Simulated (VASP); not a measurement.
## Dielectric calculation of NbInO$_{4}$ (part 1 of 2)

- system: NbInO$_{4}$ (P2/c, 12 atoms in the cell)
- method: Kohn-Sham DFT of a periodic cell, LDA, VASP PAW LDA potentials, recommended, no spin polarisation (VASP 6.6.1)

The structure derives from an entry of the Crystallography Open Database. It belongs to a series of runs on one base structure; here: grid = ENCUT=500 k=3x3x3 EDIFF=1e-08 PREC=Accurate LREAL=False SIGMA=0.01.

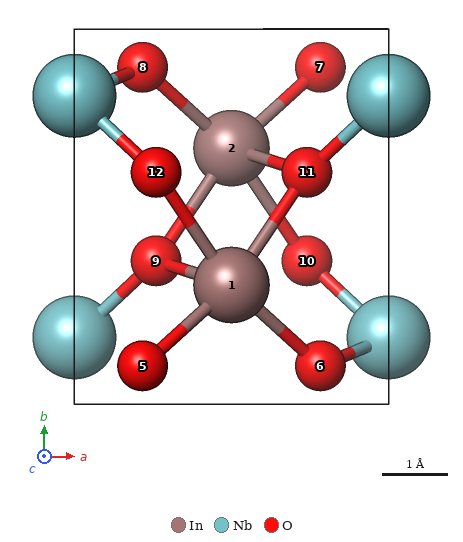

*The input geometry (ball-and-stick view of the cell of the calculation, along the c axis; atoms are numbered from 1 in the order of the input). An atom can appear more than once, as a periodic image.*

INCAR
```
ALGO = Normal ; EDIFF = 1E-8
ENCUT = 500 ; ISIF = 2
ISMEAR = 0 ; LASPH = True
LCHARG = False ; LEPSILON = True
LREAL = False ; LWAVE = False
NELM = 100 ; PREC = Accurate
SIGMA = 0.01
```

KPOINTS
```
k-points
0
Gamma
  3 3 3
```

POSCAR
```
NbInO4
1.0
    4.8355000000      0.0000000000      0.0000000000
    0.0000000000      5.7709000000      0.0000000000
   -0.1014445258      0.0000000000      5.1429996119
In Nb O
2 2 8
Direct
    0.5000000000      0.3175000000      0.7500000000
    0.5000000000      0.6825000000      0.2500000000
    0.0000000000      0.8221000000      0.7500000000
    0.0000000000      0.1779000000      0.2500000000
    0.2170000000      0.1020000000      0.9380000000
    0.7830000000      0.1020000000      0.5620000000
    0.7830000000      0.8980000000      0.0620000000
    0.2170000000      0.8980000000      0.4380000000
    0.2600000000      0.3820000000      0.4010000000
    0.7400000000      0.3820000000      0.0990000000
    0.7400000000      0.6180000000      0.5990000000
    0.2600000000      0.6180000000      0.9010000000
```

Run on 1 thread of Intel Xeon (Granite Rapids), 360 GiB of memory available, shared host.

Launch command:
```bash
cat potpaw_LDA.64/In_d/POTCAR potpaw_LDA.64/Nb_sv/POTCAR potpaw_LDA.64/O/POTCAR > POTCAR
mpirun -np 1 vasp_std > vasp.out
```

OSZICAR
```
N       E                     dE             d eps       ncg     rms          rms(c)
DAV:   1     0.160577309873E+04    0.16058E+04   -0.47575E+04  1200   0.203E+03
DAV:   2     0.169012639844E+03   -0.14368E+04   -0.13901E+04  1352   0.705E+02
DAV:   3    -0.982322915206E+02   -0.26724E+03   -0.25515E+03  1612   0.284E+02
DAV:   4    -0.121051976319E+03   -0.22820E+02   -0.22600E+02  1928   0.895E+01
DAV:   5    -0.122494992831E+03   -0.14430E+01   -0.14395E+01  2288   0.192E+01    0.304E+01
DAV:   6    -0.103137267329E+03    0.19358E+02   -0.10524E+02  1976   0.678E+01    0.158E+01
DAV:   7    -0.102737805995E+03    0.39946E+00   -0.10674E+01  1976   0.200E+01    0.673E+00
DAV:   8    -0.102615508484E+03    0.12230E+00   -0.72397E-01  1912   0.547E+00    0.293E+00
DAV:   9    -0.102579532002E+03    0.35976E-01   -0.13024E-01  1880   0.244E+00    0.882E-01
DAV:  10    -0.102579769637E+03   -0.23764E-03   -0.26342E-02  1992   0.113E+00    0.285E-01
[... 182 further cycles ...]
RMM:   7    -0.186441196293E+01   -0.26060E-02   -0.10109E-02  3008   0.281E-01    0.875E-02
RMM:   8    -0.186526501114E+01   -0.85305E-03   -0.48052E-03  3138   0.171E-01    0.759E-02
RMM:   9    -0.186568839915E+01   -0.42339E-03   -0.24733E-03  3245   0.114E-01    0.719E-02
RMM:  10    -0.186647407270E+01   -0.78567E-03   -0.14308E-03  3116   0.843E-02    0.278E-02
RMM:  11    -0.186664430354E+01   -0.17023E-03   -0.82263E-04  2983   0.629E-02    0.133E-02
RMM:  12    -0.186662437728E+01    0.19926E-04   -0.45108E-04  3193   0.420E-02    0.697E-03
RMM:  13    -0.186663134959E+01   -0.69723E-05   -0.29069E-04  3265   0.305E-02    0.641E-03
RMM:  14    -0.186663717589E+01   -0.58263E-05   -0.18684E-04  3259   0.233E-02    0.691E-03
RMM:  15    -0.186659615031E+01    0.41026E-04   -0.18714E-04  3138   0.190E-02    0.519E-03
RMM:  16    -0.186655515646E+01    0.40994E-04   -0.14828E-04  3173   0.155E-02    0.615E-03
```

Parts of OUTCAR
```
EDIFF = 1E-8
   ENCUT = 500
   ISIF = 2
   ISMEAR = 0
   LASPH = True
   LEPSILON = True
   LREAL = False
   NELM = 100
   PREC = Accurate

 Found     10 irreducible k-points:

 Following reciprocal coordinates:
            Coordinates               Weight
  0.000000  0.000000  0.000000      1.000000
  0.333333  0.000000  0.000000      2.000000
  0.000000  0.333333  0.000000      2.000000
  0.333333  0.333333  0.000000      4.000000
  0.000000  0.000000  0.333333      2.000000
  0.333333  0.000000  0.333333      2.000000
   k-points           NKPTS =     10   k-points in BZ     NKDIM =     10   number of bands    NBANDS=     60
   number of dos      NEDOS =    301   number of ions     NIONS =     12
   total plane-waves  NPLWV =  60480
   dimension x,y,z NGX =    36 NGY =   42 NGZ =   40
   dimension x,y,z NGXF=    72 NGYF=   84 NGZF=   80
   ions per type =               2   2   8
   NGX,Y,Z   is equivalent  to a cutoff of  12.38, 12.10, 12.93 a.u.
   NGXF,Y,Z  is equivalent  to a cutoff of  24.75, 24.20, 25.85 a.u.
 SYSTEM =  unknown system
   PREC   = accura    normal or accurate (medium, high low for compatibility)
   ISTART =      0    job   : 0-new  1-cont  2-samecut
   ICHARG =      2    charge: 1-file 2-atom 10-const
   ISPIN  =      1    spin polarized calculation?
   LNONCOLLINEAR =      F non collinear calculations
   LSORBIT =      F    spin-orbit coupling
   LASPH  =      T    aspherical Exc in radial PAW
   ENCUT  =  500.0 eV  36.75 Ry    6.06 a.u.   8.82 10.52  9.38*2*pi/ulx,y,z
   NELM   =    100;   NELMIN=  2; NELMDL= -5     # of ELM steps
   EDIFF  = 0.1E-07   stopping-criterion for ELM
   LREAL  =      F    real-space projection
   EDIFFG = 0.1E-06   stopping-criterion for IOM
   NSW    =      0    number of steps for IOM
   IBRION =     -1    ionic relax: 0-MD 1-quasi-New 2-CG
   NFREE  =      0    steps in history (QN), initial steepest desc. (CG)
   ISIF   =      2    stress and relaxation
   ISYM   =      2    0-nonsym 1-usesym 2-fastsym
   POTIM  = 0.5000    time-step for ionic-motion
   TEBEG  =    0.0;   TEEND  =   0.0 temperature during run
   PSTRESS=    0.0 pullay stress
   NELECT =     100.0000    total number of electrons
   NUPDOWN=      -1.0000    fix difference up-down
   EMIN   =  10.00;   EMAX   =-10.00  energy-range for DOS
   EFERMI =   0.00;   METHOD = LEGACY
   ISMEAR =     0;   SIGMA  =   0.01  broadening in eV -4-tet -1-fermi 0-gaus
   EFERMI_NEDOS =   21; number of points for ismear=-14 and -15
   IALGO  =     38    algorithm
   IMIX   =      4    mixing-type and parameters
     AMIX     =   0.40;   BMIX     =  1.00
     AMIX_MAG =   1.60;   BMIX_MAG =  1.00
  volume/ion in A,a.u.               =      11.96        80.71
  Fermi-wavevector in a.u.,A,eV,Ry     =   1.451357  2.742668 28.659831  2.106438
  Thomas-Fermi vector in A             =   2.568864
   LORBIT       =      0    0 simple, 1 ext, 2 COOP (PROOUT), +10 PAW based schemes
   GGA     = CA    functional components
   LHFCALC =     F    Hartree Fock is set to
   AEXX    =    0.0000 exact exchange contribution
   IVDW    =     0    specifies the selected vdW correction
   LEPSILON=     T    determine dielectric tensor
   LRPA    =     F    only Hartree local field effects (RPA)
 non-spin polarized calculation
 Gauss-broadening in eV      SIGMA  =   0.01
  energy-cutoff  :      500.00
  volume of cell :      143.52
 maximum number of plane-waves:      3663
   NGX = 17   NGY = 21   NGZ = 19

--------------------------------------- Ionic step        1  -------------------------------------------

 number of electron     100.0000029 magnetization

 E-fermi :   4.9469     XC(G=0): -11.7430     alpha+bet :-13.6594

 val. band max:        4.7404531859   @ k =  -0.3333   0.0000   0.3333
 cond. band min:       8.0537684989   @ k =   0.0000   0.0000   0.3333
 fundamental gap:      3.3133153129
 Fermi energy:         4.9469102568

 k-point     1 :       0.0000    0.0000    0.0000
  band No.  band energies     occupation
      1     -49.2888      2.00000
      2     -49.2626      2.00000
      3     -25.8173      2.00000
      4     -25.7333      2.00000
      5     -25.6910      2.00000
      6     -25.5911      2.00000
      7     -25.5830      2.00000
      8     -25.5343      2.00000
      9     -12.6202      2.00000
     10     -11.8083      2.00000
     11     -11.4621      2.00000
     12     -11.4582      2.00000
     13     -11.4354      2.00000
     14     -11.1699      2.00000
     15     -10.9061      2.00000
     16     -10.8060      2.00000
     17      -7.3407      2.00000
     18      -7.3236      2.00000
     19      -7.2721      2.00000
     20      -7.2483      2.00000
     21      -7.1392      2.00000
     22      -7.1324      2.00000
     23      -7.1171      2.00000
     24      -7.0638      2.00000
     25      -6.9107      2.00000
     26      -6.7141      2.00000
     27      -0.9039      2.00000
     28      -0.7349      2.00000
     29       0.0096      2.00000
     30       0.6136      2.00000
     31       0.7807      2.00000
     32       1.1467      2.00000
     33       1.1876      2.00000
     34       1.6217      2.00000
     35       1.9871      2.00000
     36       2.0832      2.00000
     37       2.2562      2.00000
     38       2.4945      2.00000
     39       2.6783      2.00000
     40       2.9666      2.00000
     41       3.0137      2.00000
     42       3.0653      2.00000
     43       3.1663      2.00000
     44       3.9080      2.00000
     45       3.9735      2.00000
     46       4.0973      2.00000
     47       4.2088      2.00000
     48       4.2150      2.00000
     49       4.5703      2.00000
     50       4.6121      2.00000
     51       8.2288      0.00000
     52       8.6773      0.00000
     53       8.8331      0.00000
     54       8.8693      0.00000
     55       9.0723      0.00000
     56       9.7839      0.00000
     57       9.8190      0.00000
     58      11.3599      0.00000
     59      12.6398      0.00000
     60      12.8249      0.00000

 k-point     2 :       0.3333    0.0000    0.0000
  band No.  band energies     occupation
      1     -49.2888      2.00000
      2     -49.2625      2.00000
      3     -25.8170      2.00000
      4     -25.7327      2.00000
      5     -25.6952      2.00000
      6     -25.5939      2.00000
      7     -25.5826      2.00000
      8     -25.5343      2.00000
      9     -12.3059      2.00000
     10     -11.7202      2.00000
     11     -11.6755      2.00000
     12     -11.4208      2.00000
     13     -11.3456      2.00000
     14     -11.2560      2.00000
     15     -11.0817      2.00000
     16     -10.9777      2.00000
     17      -7.3403      2.00000
     18      -7.3010      2.00000
     19      -7.2758      2.00000
     20      -7.2466      2.00000
     21      -7.1423      2.00000
     22      -7.1327      2.00000
     23      -7.1235      2.00000
     24      -6.9870      2.00000
     25      -6.9453      2.00000
     26      -6.6463      2.00000
     27      -0.8805      2.00000
     28      -0.3391      2.00000
     29      -0.0056      2.00000
     30       0.6458      2.00000
     31       0.6759      2.00000
     32       0.8963      2.00000
     33       1.2790      2.00000
     34       1.5143      2.00000
     35       1.6572      2.00000
     36       1.7591      2.00000
     37       2.0470      2.00000
     38       2.4843      2.00000
     39       2.6846      2.00000
     40       3.0470      2.00000
     41       3.1642      2.00000
     42       3.4741      2.00000
     43       3.5528      2.00000
     44       3.7972      2.00000
     45       3.8264      2.00000
     46       4.0689      2.00000
     47       4.2112      2.00000
     48       4.2675      2.00000
     49       4.5737      2.00000
     50       4.6981      2.00000
     51       8.5379      0.00000
     52       8.6864      0.00000
     53       8.7007      0.00000
     54       9.0215      0.00000
     55       9.3429      0.00000
     56       9.7680      0.00000
     57      10.0583      0.00000
     58      11.1917      0.00000
     59      12.1293      0.00000
     60      12.3828      0.00000

 k-point     3 :       0.0000    0.3333    0.0000
  band No.  band energies     occupation
      1     -49.2887      2.00000
      2     -49.2627      2.00000
      3     -25.8150      2.00000
      4     -25.7280      2.00000
      5     -25.6898      2.00000
      6     -25.5928      2.00000
      7     -25.5895      2.00000
      8     -25.5363      2.00000
      9     -12.3800      2.00000
     10     -11.8446      2.00000
     11     -11.6009      2.00000
     12     -11.3639      2.00000
     13     -11.3361      2.00000
     14     -11.3128      2.00000
     15     -11.0304      2.00000
     16     -10.9410      2.00000
     17      -7.3239      2.00000
     18      -7.3144      2.00000
     19      -7.2917      2.00000
     20      -7.2558      2.00000
     21      -7.1593      2.00000
     22      -7.1372      2.00000
     23      -7.1002      2.00000
     24      -6.9534      2.00000
     25      -6.8753      2.00000
     26      -6.6586      2.00000
     27      -0.6962      2.00000
     28      -0.2658      2.00000
     29       0.1933      2.00000
     30       0.2398      2.00000
     31       0.3806      2.00000
     32       0.8632      2.00000
     33       1.3340      2.00000
     34       1.6526      2.00000
     35       1.6824      2.00000
     36       2.0729      2.00000
     37       2.1647      2.00000
     38       2.3125      2.00000
     39       2.5911      2.00000
     40       3.1007      2.00000
     41       3.1242      2.00000
     42       3.4970      2.00000
     43       3.5205      2.00000
     44       3.6942      2.00000
     45       3.7633      2.00000
     46       3.9183      2.00000
     47       4.1127      2.00000
     48       4.3213      2.00000
     49       4.3950      2.00000
     50       4.6543      2.00000
     51       8.0958      0.00000
     52       8.6946      0.00000
     53       9.0304      0.00000
     54       9.1151      0.00000
     55       9.5138      0.00000
     56       9.5903      0.00000
     57      10.1965      0.00000
     58      11.3599      0.00000
     59      11.9763      0.00000
     60      12.0526      0.00000

 k-point     4 :       0.3333    0.3333    0.0000
  band No.  band energies     occupation
      1     -49.2886      2.00000
      2     -49.2627      2.00000
      3     -25.8147      2.00000
      4     -25.7273      2.00000
      5     -25.6935      2.00000
      6     -25.5958      2.00000
      7     -25.5887      2.00000
      8     -25.5364      2.00000
      9     -12.1956      2.00000
     10     -11.8914      2.00000
     11     -11.7216      2.00000
     12     -11.5617      2.00000
     13     -11.2760      2.00000
     14     -11.1368      2.00000
     15     -11.0118      2.00000
     16     -10.9420      2.00000
     17      -7.3375      2.00000
     18      -7.2983      2.00000
     19      -7.2911      2.00000
     20      -7.2381      2.00000
     21      -7.1517      2.00000
     22      -7.1454      2.00000
     23      -7.0971      2.00000
     24      -7.0272      2.00000
     25      -6.9729      2.00000
     26      -6.6873      2.00000
     27      -1.0158      2.00000
     28      -0.1342      2.00000
     29       0.3478      2.00000
     30       0.5568      2.00000
     31       0.8087      2.00000
     32       0.9945      2.00000
     33       1.1768      2.00000
     34       1.5224      2.00000
     35       1.7734      2.00000
     36       1.9979      2.00000
     37       2.1381      2.00000
     38       2.3108      2.00000
     39       2.5816      2.00000
     40       3.0148      2.00000
     41       3.0535      2.00000
     42       3.1732      2.00000
     43       3.4767      2.00000
     44       3.6600      2.00000
     45       3.8914      2.00000
     46       3.9476      2.00000
     47       4.1320      2.00000
     48       4.2655      2.00000
     49       4.3716      2.00000
     50       4.5486      2.00000
     51       8.4907      0.00000
     52       8.7495      0.00000
     53       8.8764      0.00000
     54       9.1152      0.00000
     55       9.2564      0.00000
```

Run time: the VASP run behind this (12 atoms in its input) took 15 min of wall time on one MPI rank of Intel Xeon 6975P-C (Granite Rapids). The machine was shared, so the time is rough.
